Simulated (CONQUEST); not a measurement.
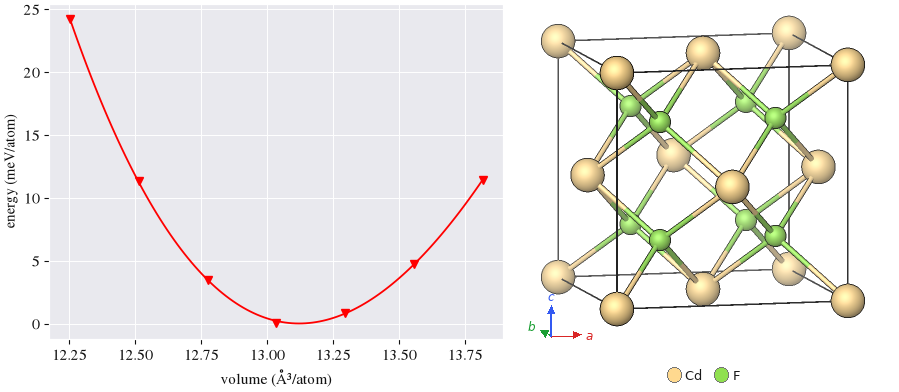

The figure shows the energy against volume for CdF₂, space group Fm-3m (No. 225). The conventional cell is drawn beside the plot.

The given structure:
```
Cd F
1.0
     3.80989    0.00000    0.00000
     0.00000    3.80989    0.00000
     0.00000    0.00000    5.38800
Cd F
2 4
Direct
  0.00000 0.00000 0.00000
  0.50000 0.50000 0.50000
  0.00000 0.50000 0.25000
  0.50000 0.00000 0.75000
  0.00000 0.50000 0.75000
  0.50000 0.00000 0.25000
```

Calculation (CONQUEST 1.3): DFT in numerical atomic orbitals with pseudopotentials, no spin polarisation; energies at scaled volumes of the given cell, shape and fractions fixed, counted from the fit's minimum, third-order Birch-Murnaghan fit. Level: PBEsol.

k mesh 7×7×5; occupations Fermi–Dirac; smearing width 0.05 eV; potentials PseudoDojo NC PBEsol; program settings basis DZP, grid points 40,40,60.

This calculation gives: equilibrium volume 13.12 Å³/atom and bulk modulus 113 GPa.

Now Cd is replaced by Pb on all its sites, which gives PbF₂ in the same structure. The second calculation uses k mesh 6×6×5. How do these quantities change?

The equilibrium volume rises from 13.12 to 17.09 Å³/atom (+30 %) and the bulk modulus falls from 113 to 83 GPa (−27 %).

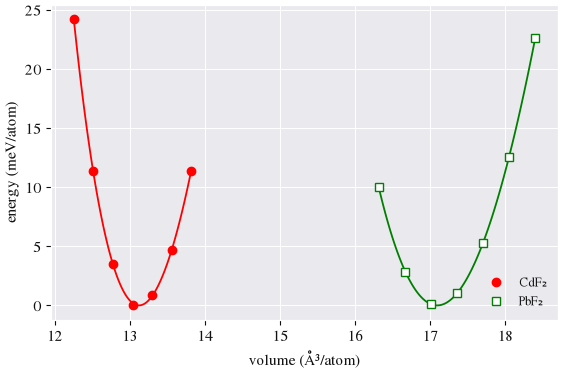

The two results together.

For PbF₂, limits of the calculation: spin-orbit coupling left out, heavy elements.

V0 and the bulk modulus come from third-order Birch–Murnaghan fits.

Of two timed runs behind this (PBEsol equation of state), the shorter needed 6.9 min of wall time and the longer 22 min, on one thread of AMD EPYC 7571 or Intel Xeon 6975P-C (Granite Rapids). The hosts were shared with other jobs, which can slow a run.
